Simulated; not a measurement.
**Energy of TiAl along a strain of the cell**

System: TiAl (2 atoms in the cell).
Method: DFT PBE, scalar-relativistic, plane waves, PAW, PAW set soft_1, no spin polarisation.

The 9 runs differ only in the geometry, by a strain of the cell at fixed fractional positions. Against run 5, the strain is εzz = η. The structure derives from a Materials Project entry.

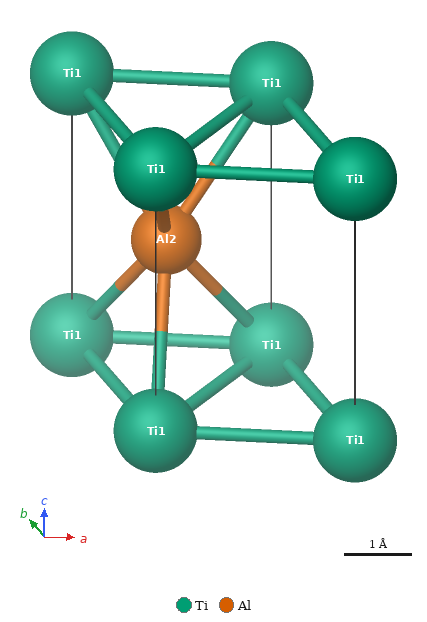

Figure 1. The structure of run 5 (ball-and-stick view of the cell of the calculation, seen at an oblique angle; atoms are numbered from 1 in the order of the input).

### Input of run 5
```yaml
crystal:
  lattice:
    - [3.025, 0.0, 0.0]
    - [-1.5125, 2.6197268464, 0.0]
    - [0.0, 0.0, 4.6484095146]
  atoms:
    - { symbol: Ti, position: [0.0, 0.0, 0.0] }
    - { symbol: Al, position: [0.3333333333, 0.6666666667, 0.5] }
basis:
  ecutwfc: 520.0
kpoints:
  mp_grid: { grid: [18, 18, 10] }
hamiltonian:
  xc: pbe
  pseudopotentials: { kind: paw, paw: { folder: soft_1 } }
scf:
  occupations: { method: gaussian, width: 0.15 }
output:
  forces: true
  stress: true
  eigenvalues: true
```

Command:
```bash
dft run input.yaml --threads 1 --pin off --max-ram 2048MiB --backend cpu --events-out ev --progress --plain --runs-dir out
```

Run 2 differs from it as follows:
```diff
-    - [0.0, 0.0, 4.6484095146]
+    - [0.0, 0.0, 4.2301]
```

### Results, with one run withheld

| run | strain parameter η (%) | free energy per atom, from the lowest run given (meV) | pressure (GPa) |
| --- | --- | --- | --- |
| 1 | −12.0000 | 103.12 | 7.45 |
| 2 | −8.9990 | ? | ? |
| 3 | −6.0001 | 8.99 | −1.70 |
| 4 | −2.9991 | 0.00 | −5.18 |
| 5 | 0.0000 | 11.15 | −8.04 |
| 6 | 3.0008 | 39.14 | −10.35 |
| 7 | 5.9997 | 81.20 | −12.18 |
| 8 | 9.0007 | 134.87 | −13.59 |
| 9 | 11.9996 | 197.74 | −14.64 |

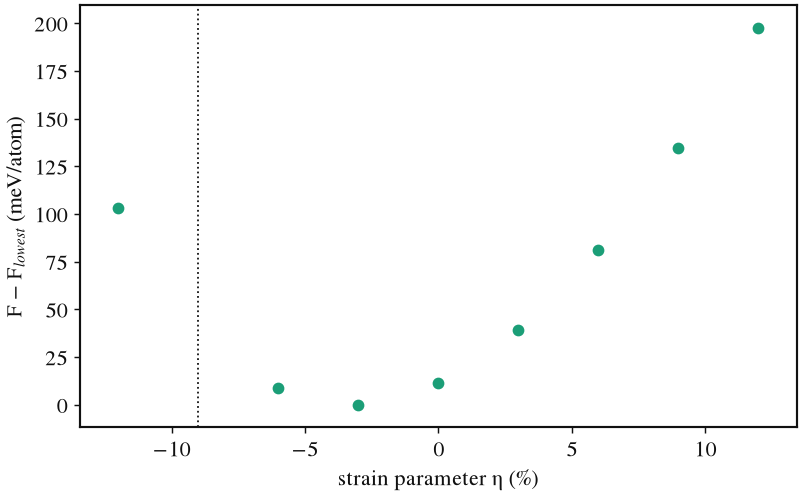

Figure 2. Free energy per atom of the runs given; the dotted line marks run 2.

What should run 2 give?

A cubic polynomial in the coordinate, fitted to the 8 runs given, misses them by at most 0.61 meV per atom. With x = η − 1.1252, it reads F = 19.355 + 8.7814 x + 0.90497 x² − 0.019004 x³ (meV per atom). At run 2 it gives 42.93 meV per atom, and the run itself gives 42.16. The fit has its minimum at η = −3.1507 %. So low a polynomial doesn't follow these energies more closely.

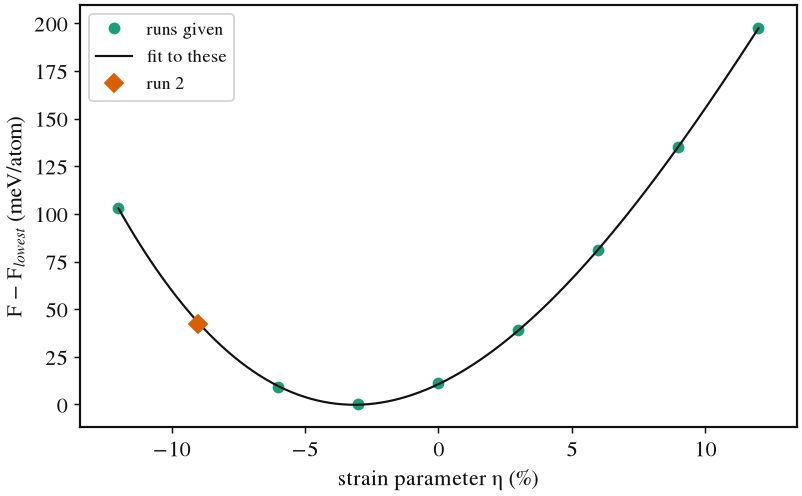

Figure 3. The fit and the withheld run.

### Output, shortened to warnings, some set-up lines, iterations and results (run 2)
```
Basis set: ecut = 520 eV, 915 PW (Γ), exchange–correlation on 48×48×64 points (8 copies of the dense FFT grid, shifted against one another)
Symmetry: 12 space group operations
k-points: 222 of 3240 (time reversal used)
Initial density: superposition of atomic densities (chi_scale 0.1, normalization cell, long waves kept (reshape's long-wave potential 0.00 eV rms))
[...]
SCF iter   1: F=—  HF=-3037.789887 eV  |F-HF|=—  |Δ(HF+E_count)|=         —  Δρ=4.47e-2  dr2=7.68e-1  ethr=3.10e-3  ⟨swp⟩=4.8  Hψ=13402  notcnv=0
SCF iter   2: F=—  HF=-3037.616045 eV  |F-HF|=—  |Δ(HF+E_count)|=   1.74e-1  Δρ=2.38e-2  dr2=2.47e-1  ethr=3.10e-3  ⟨swp⟩=2.0  Hψ=5338  notcnv=0  defer=35
SCF iter   3: F=—  HF=-3037.524019 eV  |F-HF|=—  |Δ(HF+E_count)|=   9.20e-2  Δρ=3.25e-3  dr2=6.00e-3  ethr=1.65e-3  ⟨swp⟩=2.1  Hψ=4373  notcnv=0  defer=35
SCF iter   4: F=—  HF=-3037.522952 eV  |F-HF|=—  |Δ(HF+E_count)|=   1.07e-3  Δρ=1.35e-3  dr2=1.08e-3  ethr=4.00e-5  ⟨swp⟩=2.3  Hψ=4776  notcnv=0  defer=28
SCF iter   5: F=—  HF=-3037.522692 eV  |F-HF|=—  |Δ(HF+E_count)|=   2.59e-4  Δρ=4.30e-4  dr2=1.55e-4  ethr=7.23e-6  ⟨swp⟩=1.0  Hψ=2689  notcnv=0  defer=28
SCF iter   6: F=—  HF=-3037.522652 eV  |F-HF|=—  |Δ(HF+E_count)|=   4.01e-5  Δρ=1.07e-4  dr2=7.61e-6  ethr=1.03e-6  ⟨swp⟩=2.1  Hψ=3312  notcnv=0  defer=28
SCF iter   7: F=—  HF=-3037.522626 eV  |F-HF|=—  |Δ(HF+E_count)|=   2.61e-5  Δρ=1.39e-5  dr2=1.12e-7  ethr=5.07e-8  ⟨swp⟩=2.3  Hψ=3366  notcnv=0  defer=28
SCF iter   8: F=-3037.522626 eV  HF=-3037.522626 eV  |F-HF|=3.88e-10  |Δ(HF+E_count)|=   2.25e-8  Δρ=1.20e-6  dr2=6.02e-10  ethr=6.67e-10  ⟨swp⟩=4.5  Hψ=8032  notcnv=0
SCF 1 converged in 8 iterations: F = -3037.522626 eV  dr2 = 6.02e-10
SCF converged after 8 iterations
Free energy (F): -3037.522626 eV
Harris-Foulkes:  -3037.522626 eV  (|F-HF|=3.88e-10)
Internal energy: -3037.490940 eV  (E = F + TS)
E sigma→0 (E₀):  -3037.506783 eV
Entropy (-TS):   -0.031686 eV (-15.843 meV/atom)
Fermi energy:    10.233517 eV
--- Per-component energies (eV) ---
  E_band       = -173.560940
  E_kinetic    = 302.901533
  E_local      = -1156.971124  (includes V_loc(G=0)·N_el)
  E_nonlocal   = 71.077457
  E_hartree    = 480.512185
  E_xc         = -153.889662
  E_vxc        = -174.654896  (∫ρ·V_xc dr)
  E_paw        = -1511.541502  (= ΣΔE_a)
  E_vpaw       = -176.937682  (= ΣTr[D̂ρ^β])
  E_aug_tail   = -0.000027  (compensation charges beyond the density's cutoff)
  E_ewald      = -1069.579800
  E_smearing   = -0.031686  (= −TS)
  E_closure    = -0.000000  (closes the sum)
  Σ components = -3037.522626   (vs F -3037.522626, Δ=0.00e0)
--- Forces (eV/Å), atoms counted from 1 ---
  atom   1  Ti     0.00000000     0.00000000     0.00000000
  atom   2  Al     0.00000000     0.00000000     0.00000000
  max |Σ_I F_I| component: 4.86e-17 eV/Å
--- Stress (GPa, compression-positive) ---
       -3.014114       0.000000       0.000000
        0.000000      -3.014114       0.000000
        0.000000       0.000000      13.493691
  P = ⅓ Tr σ = 2.4885 GPa (24.885 kbar)
```

Cost: 9 timed runs behind this (PBE single point; inputs of 2 atoms) needed 3 to 4.1 s of wall time each (median 3.5 s), on one thread of AMD EPYC 9R45 (Zen 5). The hosts were shared, and the program was a development build.
